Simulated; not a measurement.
## Run report: ScSiNH6O2, molecular dynamics (part 1 of 2)

- system: ScSiNH6O2
- method: RKS r2SCAN/def2-SVP

The geometry comes from this level: PBE0-D4/def2-TZVP. Figures and captions count atoms from 1; the log counts them from 0 in places.

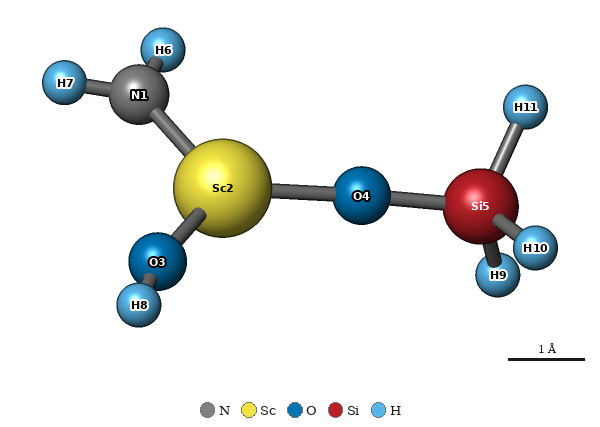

**Figure 1.** The starting structure (ball-and-stick view, seen at a tilt; atoms are numbered from 1 in the order of the input). Sticks mark near contacts. Bond lengths as drawn: H–N 1.01 Å, H–O 0.95 Å, H–Si 1.49 Å, N–Sc 1.98 Å, O–Sc 1.87 to 1.91 Å and O–Si 1.62 Å.

Input
```yaml
crystal:
  periodic: [false, false, false]
  atoms:
    - {symbol: N, position_ang: [0.145016, 1.218054, 2.210213]}
    - {symbol: Sc, position_ang: [0.441669, -0.281348, 0.951597]}
    - {symbol: O, position_ang: [1.349888, -1.773004, 1.615777]}
    - {symbol: O, position_ang: [-0.225038, -0.076192, -0.822508]}
    - {symbol: Si, position_ang: [-0.767775, 0.020291, -2.349975]}
    - {symbol: H, position_ang: [-0.328023, 2.088649, 2.002745]}
    - {symbol: H, position_ang: [0.437696, 1.254324, 3.178268]}
    - {symbol: H, position_ang: [1.784443, -2.607829, 1.760931]}
    - {symbol: H, position_ang: [-2.216447, -0.323474, -2.417594]}
    - {symbol: H, position_ang: [-0.028412, -0.918499, -3.241172]}
    - {symbol: H, position_ang: [-0.593028, 1.399019, -2.888273]}
basis:
  gaussian: {orbitals: def2-SVP}
hamiltonian: {xc: {name: r2SCAN}}
md: {timestep: 0.5 fs, n_steps: 30, ensemble: nvt_langevin, temperature: 500, initial_velocities: maxwell_boltzmann, friction: 0.01, seed: 308}
```

Run as:
```bash
dft run in.yaml --threads 2 --pin off --events-out ev --progress --plain --max-ram 32768MiB --backend cpu
```

Log
```
Functional definition: r2SCAN
  name "r2SCAN"
  cite "Furness, Kaplan, Ning, Perdew & Sun, J. Phys. Chem. Lett. 11, 8208 (2020) doi:10.1021/acs.jpclett.0c02405"
  cite "Furness, Kaplan, Ning, Perdew & Sun, J. Phys. Chem. Lett. 11, 9248 (2020) doi:10.1021/acs.jpclett.0c03077"
  parent r2scan
  parameter k0 = 0.174
  parameter k1 = 0.065
  parameter a1 = 4.9479
  exchange = r2scan_x(k0 = k0, k1 = k1, a1 = a1)
  correlation = r2scan_c
1384 factors; their error is unknown
mean field evaluation 1: about -34231.3064 eV, gradient 1.0e2 eV
mean field evaluation 2: about -33905.4661 eV, gradient 4.0e2 eV
mean field evaluation 4: about -34248.6969 eV, gradient 3.1e1 eV
mean field evaluation 8: about -34251.0365 eV, gradient 3.8e-1 eV
mean field evaluation 16: about -34250.9828 eV, gradient 6.5e-5 eV
mean field -34250.98278774 eV, -1258.7004012995 hartree, gradient 1.4e-5 eV, S^2 0.000000; 0 other end points of the search recorded, 0 dependent functions left out
the calculation of the forces begins
reference -34250.98281760 eV, -1258.7004023969 hartree; 32, 32 occupied and 89, 89 virtual orbitals, 1384 factors
md step     0: t =     0.00 fs  T =   454.5 K  F+E_penalty+E_count = -34250.98278774 eV  E_kin = 0.646300 eV  (30 SCF iters)
these checks for a lower state are left out or cut short: starts, cluster_reference, orbital_swaps, neighbouring_geometries, increment
1384 factors; their error is unknown
mean field -34250.97127815 eV, -1258.6999783298 hartree, gradient 2.4e-5 eV, S^2 0.000000; 0 other end points of the search recorded, 0 dependent functions left out
the calculation of the forces begins
reference -34250.97130766 eV, -1258.6999794142 hartree; 32, 32 occupied and 89, 89 virtual orbitals, 1384 factors
md step     1: t =     0.50 fs  T =   436.1 K  F+E_penalty+E_count = -34250.97127815 eV  E_kin = 0.620043 eV  (32 SCF iters)
[... from here on the SCF iterations and repeated set-up lines of each step are left out, up to the last step ...]
md step     2: t =     1.00 fs  T =   399.6 K  F+E_penalty+E_count = -34250.91846749 eV  E_kin = 0.568227 eV  (31 SCF iters)
md step     3: t =     1.50 fs  T =   361.4 K  F+E_penalty+E_count = -34250.84516050 eV  E_kin = 0.513874 eV  (31 SCF iters)
md step     4: t =     2.00 fs  T =   328.3 K  F+E_penalty+E_count = -34250.77419135 eV  E_kin = 0.466834 eV  (31 SCF iters)
md step     5: t =     2.50 fs  T =   292.6 K  F+E_penalty+E_count = -34250.72475973 eV  E_kin = 0.416005 eV  (31 SCF iters)
md step     6: t =     3.00 fs  T =   283.5 K  F+E_penalty+E_count = -34250.70917490 eV  E_kin = 0.403032 eV  (31 SCF iters)
md step     7: t =     3.50 fs  T =   301.2 K  F+E_penalty+E_count = -34250.72853800 eV  E_kin = 0.428273 eV  (32 SCF iters)
md step     8: t =     4.00 fs  T =   325.0 K  F+E_penalty+E_count = -34250.77021961 eV  E_kin = 0.462079 eV  (32 SCF iters)
md step     9: t =     4.50 fs  T =   340.3 K  F+E_penalty+E_count = -34250.81322209 eV  E_kin = 0.483876 eV  (32 SCF iters)
md step    10: t =     5.00 fs  T =   369.8 K  F+E_penalty+E_count = -34250.83579212 eV  E_kin = 0.525769 eV  (31 SCF iters)
md step    11: t =     5.50 fs  T =   365.3 K  F+E_penalty+E_count = -34250.82172418 eV  E_kin = 0.519419 eV  (31 SCF iters)
md step    12: t =     6.00 fs  T =   325.1 K  F+E_penalty+E_count = -34250.77518321 eV  E_kin = 0.462241 eV  (31 SCF iters)
md step    13: t =     6.50 fs  T =   285.6 K  F+E_penalty+E_count = -34250.72626997 eV  E_kin = 0.406040 eV  (31 SCF iters)
md step    14: t =     7.00 fs  T =   284.8 K  F+E_penalty+E_count = -34250.70457938 eV  E_kin = 0.404944 eV  (31 SCF iters)
md step    15: t =     7.50 fs  T =   311.2 K  F+E_penalty+E_count = -34250.72156288 eV  E_kin = 0.442475 eV  (31 SCF iters)
md step    16: t =     8.00 fs  T =   329.2 K  F+E_penalty+E_count = -34250.76034478 eV  E_kin = 0.468011 eV  (31 SCF iters)
md step    17: t =     8.50 fs  T =   333.1 K  F+E_penalty+E_count = -34250.78765519 eV  E_kin = 0.473603 eV  (31 SCF iters)
md step    18: t =     9.00 fs  T =   319.4 K  F+E_penalty+E_count = -34250.78803136 eV  E_kin = 0.454157 eV  (32 SCF iters)
md step    19: t =     9.50 fs  T =   275.2 K  F+E_penalty+E_count = -34250.76323177 eV  E_kin = 0.391257 eV  (31 SCF iters)
md step    20: t =    10.00 fs  T =   271.7 K  F+E_penalty+E_count = -34250.72502110 eV  E_kin = 0.386365 eV  (32 SCF iters)
md step    21: t =    10.50 fs  T =   260.5 K  F+E_penalty+E_count = -34250.68810670 eV  E_kin = 0.370466 eV  (33 SCF iters)
md step    22: t =    11.00 fs  T =   271.9 K  F+E_penalty+E_count = -34250.66845198 eV  E_kin = 0.386629 eV  (32 SCF iters)
md step    23: t =    11.50 fs  T =   277.7 K  F+E_penalty+E_count = -34250.67384205 eV  E_kin = 0.394858 eV  (32 SCF iters)
md step    24: t =    12.00 fs  T =   278.5 K  F+E_penalty+E_count = -34250.70621232 eV  E_kin = 0.395923 eV  (33 SCF iters)
md step    25: t =    12.50 fs  T =   310.5 K  F+E_penalty+E_count = -34250.75906709 eV  E_kin = 0.441533 eV  (32 SCF iters)
md step    26: t =    13.00 fs  T =   321.3 K  F+E_penalty+E_count = -34250.81563063 eV  E_kin = 0.456881 eV  (33 SCF iters)
md step    27: t =    13.50 fs  T =   349.5 K  F+E_penalty+E_count = -34250.85725559 eV  E_kin = 0.496960 eV  (32 SCF iters)
md step    28: t =    14.00 fs  T =   369.5 K  F+E_penalty+E_count = -34250.86853932 eV  E_kin = 0.525444 eV  (32 SCF iters)
md step    29: t =    14.50 fs  T =   344.2 K  F+E_penalty+E_count = -34250.84364454 eV  E_kin = 0.489423 eV  (31 SCF iters)
these checks for a lower state are left out or cut short: starts, cluster_reference, orbital_swaps, neighbouring_geometries, increment
1384 factors; their error is unknown
mean field -34250.80140597 eV, -1258.6937356423 hartree, gradient 2.5e-5 eV, S^2 0.000000; 0 other end points of the search recorded, 0 dependent functions left out
the calculation of the forces begins
reference -34250.80143711 eV, -1258.6937367867 hartree; 32, 32 occupied and 89, 89 virtual orbitals, 1384 factors
1384 factors; their error is unknown
mean field evaluation 256: about -34250.8447 eV, gradient 2.4e0 eV
mean field -34250.80140597 eV, -1258.6937356423 hartree, gradient 2.6e-5 eV, S^2 0.000000; 1 other end points of the search recorded, 0 dependent functions left out
the calculation of the forces begins
reference -34250.80143711 eV, -1258.6937367867 hartree; 32, 32 occupied and 89, 89 virtual orbitals, 1384 factors
md step    30: t =    15.00 fs  T =   311.6 K  F+E_penalty+E_count = -34250.80140597 eV  E_kin = 0.443106 eV  (29 SCF iters)
```

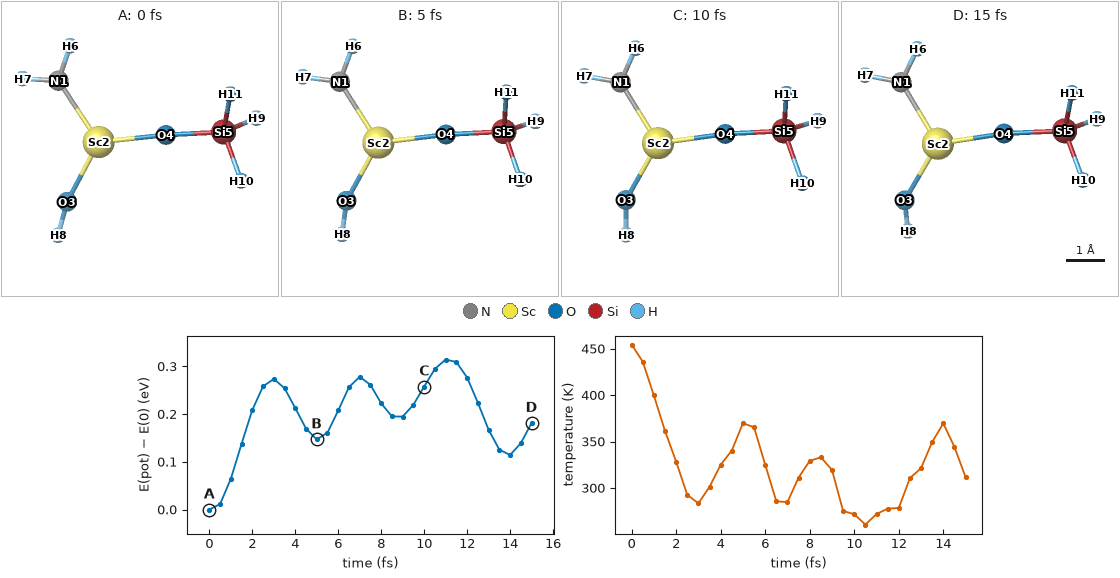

**Figure 2.** Frames of the molecular dynamics (ball-and-stick, seen at a tilt) above the curves, on which the letters mark them. The trajectory kept here has 31 frames over 15 fs. The temperature starts at 455 K, ranges from 261 to 455 K and averages 308 K over the second half. The potential energy ends 0.181 eV above its first value. After an unweighted best fit of the last frame on the first, the root-mean-square displacement is 0.13 Å, and H8 has moved furthest (0.24 Å).

```
Total energy: -34250.80143711 eV, -1258.6937367867 hartree
Atom 0 at     0.097939     1.151500     2.170019 Å, force    -0.015169     0.558845     0.284198 eV/Å
Atom 1 at     0.485585    -0.303322     0.949099 Å, force    -0.121959     0.411659    -0.330296 eV/Å
Atom 2 at     1.263926    -1.786567     1.722545 Å, force    -0.118228     2.633658     0.193377 eV/Å
Atom 3 at    -0.157013     0.012915    -0.810805 Å, force    -0.603352    -0.219959    -0.947573 eV/Å
Atom 4 at    -0.799431     0.058485    -2.354376 Å, force     1.226787     0.223739     0.494108 eV/Å
Atom 5 at    -0.382585     1.991647     1.845785 Å, force    -0.038141     0.053562    -0.019380 eV/Å
Atom 6 at     0.390177     1.340967     3.125576 Å, force    -0.030347    -0.088823     0.144678 eV/Å
Atom 7 at     1.325496    -2.692284     1.708937 Å, force     0.432252    -3.458767     0.044127 eV/Å
Atom 8 at    -2.219979    -0.289363    -2.438276 Å, force    -0.602536    -0.067461     0.157038 eV/Å
Atom 9 at    -0.092203    -0.916891    -3.253102 Å, force    -0.001210     0.059002     0.033609 eV/Å
Atom 10 at    -0.587417     1.437803    -2.910602 Å, force    -0.128097    -0.105454    -0.053886 eV/Å
Dipole moment:     0.064416    -0.126322     0.209719 e Å
```

Trajectory as extended XYZ (Å, eV, eV/Å), 31 frames, from step=0 to step=30
```
11
Properties=species:S:1:pos:R:3:forces:R:3 step=0 time_fs=0.0 energy=-34250.98279 temperature=454.5
N     0.1450    1.2181    2.2102    0.0966  -0.4618  -0.3715
Sc    0.4417   -0.2813    0.9516    0.1073  -0.0799   0.2187
O     1.3499   -1.7730    1.6158   -0.2887   0.5467  -0.1059
O    -0.2250   -0.0762   -0.8225    0.2598  -0.0450   0.7406
Si   -0.7678    0.0203   -2.3500   -0.1867   0.0362  -0.5387
H    -0.3280    2.0886    2.0027   -0.1635   0.3165  -0.0494
H     0.4377    1.2543    3.1783    0.0920   0.0406   0.3461
H     1.7844   -2.6078    1.7609    0.1862  -0.3694   0.0446
H    -2.2164   -0.3235   -2.4176   -0.1443  -0.0269  -0.0562
H    -0.0284   -0.9185   -3.2412    0.0457  -0.0789  -0.1295
H    -0.5930    1.3990   -2.8883   -0.0045   0.1218  -0.0987
11
Properties=species:S:1:pos:R:3:forces:R:3 step=1 time_fs=0.5 energy=-34250.97128 temperature=436.1
N     0.1442    1.2140    2.2075    0.0810  -0.1026   0.0840
Sc    0.4433   -0.2822    0.9518    0.0548  -0.0426   0.0985
O     1.3463   -1.7709    1.6181    0.2987  -0.6112   0.1059
O    -0.2234   -0.0737   -0.8252    0.2986  -0.0793   0.8690
Si   -0.7688    0.0209   -2.3498   -0.1432   0.4421  -0.4241
H    -0.3358    2.0886    1.9994   -0.0285   0.0565  -0.0141
H     0.4408    1.2652    3.1849   -0.0359  -0.0083  -0.1022
H     1.7777   -2.6341    1.7601   -0.3566   0.7132  -0.1359
H    -2.2053   -0.3308   -2.4153   -0.3368  -0.0300  -0.0693
H    -0.0427   -0.9083   -3.2316    0.2299  -0.2796  -0.3454
H    -0.5838    1.4132   -2.8802   -0.0619  -0.0583  -0.0662
11
Properties=species:S:1:pos:R:3:forces:R:3 step=2 time_fs=1.0 energy=-34250.91847 temperature=399.6
N     0.1434    1.2096    2.2049    0.0377   0.2846   0.4770
Sc    0.4449   -0.2832    0.9520    0.0021  -0.0085  -0.0267
O     1.3428   -1.7687    1.6206    0.7523  -1.5781   0.2700
O    -0.2217   -0.0712   -0.8280    0.3365  -0.1114   0.9934
Si   -0.7701    0.0215   -2.3497   -0.1146   0.8256  -0.3103
H    -0.3433    2.0895    1.9953    0.1230  -0.2267   0.0330
H     0.4445    1.2748    3.1906   -0.1525  -0.0590  -0.4965
H     1.7705   -2.6590    1.7593   -0.7658   1.6050  -0.2679
H    -2.1958   -0.3385   -2.4133   -0.5076  -0.0308  -0.0796
H    -0.0562   -0.8990   -3.2233    0.4069  -0.4740  -0.5548
H    -0.5753    1.4267   -2.8731   -0.1180  -0.2266  -0.0376
11
Properties=species:S:1:pos:R:3:forces:R:3 step=3 time_fs=1.5 energy=-34250.84516 temperature=361.4
N     0.1424    1.2050    2.2025   -0.0235   0.6557   0.7775
Sc    0.4465   -0.2843    0.9521   -0.0483   0.0266  -0.1422
O     1.3396   -1.7670    1.6234    1.0492  -2.2772   0.3749
O    -0.2200   -0.0683   -0.8306    0.3681  -0.1398   1.1047
Si   -0.7713    0.0221   -2.3496   -0.0971   1.1726  -0.2013
H    -0.3508    2.0901    1.9908    0.2716  -0.4991   0.0823
H     0.4485    1.2838    3.1946   -0.2472  -0.1087  -0.8034
H     1.7614   -2.6802    1.7569   -1.0204   2.2319  -0.3429
H    -2.1883   -0.3468   -2.4113   -0.6440  -0.0263  -0.0884
H    -0.0670   -0.8914   -3.2150    0.5658  -0.6508  -0.7485
H    -0.5668    1.4396   -2.8670   -0.1742  -0.3851  -0.0128
11
Properties=species:S:1:pos:R:3:forces:R:3 step=4 time_fs=2.0 energy=-34250.77419 temperature=328.3
N     0.1411    1.2006    2.2003   -0.0839   0.9700   0.9962
Sc    0.4481   -0.2856    0.9522   -0.0987   0.0704  -0.2486
O     1.3365   -1.7656    1.6261    1.2119  -2.7230   0.4321
O    -0.2181   -0.0651   -0.8328    0.3896  -0.1650   1.1962
Si   -0.7727    0.0228   -2.3495   -0.0956   1.4676  -0.0886
H    -0.3581    2.0900    1.9867    0.3960  -0.7238   0.1216
H     0.4517    1.2912    3.1966   -0.3171  -0.1542  -1.0214
H     1.7495   -2.6959    1.7530   -1.1397   2.6024  -0.3693
H    -2.1829   -0.3555   -2.4091   -0.7378  -0.0130  -0.0958
H    -0.0759   -0.8860   -3.2062    0.7053  -0.8086  -0.9252
H    -0.5578    1.4512   -2.8611   -0.2298  -0.5227   0.0028
11
Properties=species:S:1:pos:R:3:forces:R:3 step=5 time_fs=2.5 energy=-34250.72476 temperature=292.6
N     0.1395    1.1964    2.1982   -0.1258   1.1837   1.1303
Sc    0.4496   -0.2870    0.9522   -0.1487   0.1216  -0.3476
O     1.3336   -1.7642    1.6286    1.2602  -2.9349   0.4581
O    -0.2161   -0.0615   -0.8347    0.4051  -0.1880   1.2737
Si   -0.7743    0.0237   -2.3493   -0.0950   1.6940   0.0077
H    -0.3641    2.0880    1.9827    0.4730  -0.8619   0.1436
H     0.4537    1.2968    3.1964   -0.3577  -0.1899  -1.1403
H     1.7344   -2.7048    1.7497   -1.1438   2.7353  -0.3635
H    -2.1795   -0.3648   -2.4059   -0.7957   0.0083  -0.1030
H    -0.0832   -0.8833   -3.1978    0.8125  -0.9286  -1.0664
H    -0.5485    1.4615   -2.8547   -0.2843  -0.6396   0.0074
11
Properties=species:S:1:pos:R:3:forces:R:3 step=6 time_fs=3.0 energy=-34250.70918 temperature=283.5
N     0.1378    1.1924    2.1965   -0.1529   1.2879   1.1543
Sc    0.4511   -0.2883    0.9520   -0.1933   0.1707  -0.4341
O     1.3308   -1.7632    1.6312    1.2110  -2.9291   0.4568
O    -0.2142   -0.0579   -0.8363    0.4157  -0.2086   1.3406
Si   -0.7760    0.0248   -2.3490   -0.0760   1.8238   0.0514
H    -0.3682    2.0838    1.9784    0.4968  -0.9066   0.1448
H     0.4546    1.3016    3.1928   -0.3592  -0.2133  -1.1330
H     1.7161   -2.7075    1.7470   -1.0543   2.6552  -0.3334
H    -2.1783   -0.3734   -2.4023   -0.8124   0.0358  -0.1111
H    -0.0870   -0.8839   -3.1911    0.8598  -0.9768  -1.1396
H    -0.5393    1.4708   -2.8476   -0.3352  -0.7389   0.0033
11
Properties=species:S:1:pos:R:3:forces:R:3 step=7 time_fs=3.5 energy=-34250.72854 temperature=301.2
N     0.1362    1.1887    2.1947   -0.1730   1.2952   1.0728
Sc    0.4526   -0.2896    0.9518   -0.2329   0.2144  -0.5145
O     1.3281   -1.7629    1.6339    1.0669  -2.6837   0.4253
O    -0.2123   -0.0547   -0.8378    0.4221  -0.2276   1.4013
Si   -0.7777    0.0260   -2.3487   -0.0322   1.8364   0.0476
H    -0.3708    2.0777    1.9749    0.4704  -0.8677   0.1192
H     0.4547    1.3057    3.1857   -0.3170  -0.2260  -0.9954
H     1.6948   -2.7043    1.7437   -0.8751   2.3429  -0.2765
H    -2.1787   -0.3816   -2.3984   -0.7953   0.0669  -0.1203
H    -0.0870   -0.8872   -3.1863    0.8449  -0.9502  -1.1432
H    -0.5310    1.4778   -2.8391   -0.3789  -0.8005  -0.0161
11
Properties=species:S:1:pos:R:3:forces:R:3 step=8 time_fs=4.0 energy=-34250.77022 temperature=325.0
N     0.1346    1.1854    2.1929   -0.1807   1.2294   0.9381
Sc    0.4544   -0.2908    0.9518   -0.2687   0.2530  -0.5913
O     1.3255   -1.7631    1.6367    0.8192  -2.1347   0.3618
O    -0.2104   -0.0517   -0.8392    0.4312  -0.2463   1.4669
Si   -0.7793    0.0274   -2.3481   -0.0099   1.7465  -0.0022
H    -0.3720    2.0704    1.9718    0.4047  -0.7650   0.0729
H     0.4536    1.3094    3.1767   -0.2477  -0.2312  -0.7857
H     1.6713   -2.6947    1.7405   -0.5969   1.7335  -0.1909
H    -2.1814   -0.3902   -2.3950   -0.7277   0.1078  -0.1261
H    -0.0852   -0.8920   -3.1837    0.7886  -0.8715  -1.0965
H    -0.5249    1.4820   -2.8300   -0.4122  -0.8215  -0.0471
11
Properties=species:S:1:pos:R:3:forces:R:3 step=9 time_fs=4.5 energy=-34250.81322 temperature=340.3
N     0.1328    1.1823    2.1911   -0.1966   1.1269   0.7387
Sc    0.4561   -0.2919    0.9519   -0.3038   0.2916  -0.6666
O     1.3231   -1.7635    1.6395    0.4845  -1.2810   0.2727
O    -0.2084   -0.0487   -0.8405    0.4403  -0.2652   1.5263
Si   -0.7806    0.0290   -2.3474   -0.0171   1.5583  -0.1014
H    -0.3724    2.0629    1.9679    0.3260  -0.6415   0.0240
H     0.4519    1.3122    3.1664   -0.1566  -0.2212  -0.5087
H     1.6469   -2.6800    1.7379   -0.2326   0.8196  -0.0794
H    -2.1875   -0.3978   -2.3923   -0.5981   0.1606  -0.1272
H    -0.0822   -0.8996   -3.1840    0.6871  -0.7351  -0.9933
H    -0.5210    1.4839   -2.8211   -0.4330  -0.8129  -0.0851
11
Properties=species:S:1:pos:R:3:forces:R:3 step=10 time_fs=5.0 energy=-34250.83579 temperature=369.8
N     0.1307    1.1794    2.1894   -0.1964   0.9425   0.4838
Sc    0.4579   -0.2931    0.9521   -0.3387   0.3332  -0.7384
O     1.3206   -1.7638    1.6423    0.0997  -0.1849   0.1664
O    -0.2063   -0.0457   -0.8416    0.4433  -0.2835   1.5689
Si   -0.7819    0.0307   -2.3469   -0.0098   1.2884  -0.2341
H    -0.3712    2.0543    1.9629    0.2097  -0.4539  -0.0377
H     0.4493    1.3142    3.1549   -0.0438  -0.1956  -0.1658
H     1.6219   -2.6639    1.7343    0.1819  -0.3387   0.0504
H    -2.1955   -0.4036   -2.3905   -0.4419   0.2167  -0.1263
H    -0.0774   -0.9099   -3.1869    0.5418  -0.5450  -0.8383
H    -0.5174    1.4838   -2.8126   -0.4458  -0.7793  -0.1288
```

Cost: a run of the calculation behind this (11 atoms in its input) took 2.1 min of wall time on 2 threads of AMD EPYC 7R13. The host was shared with other jobs. The program was a development build.
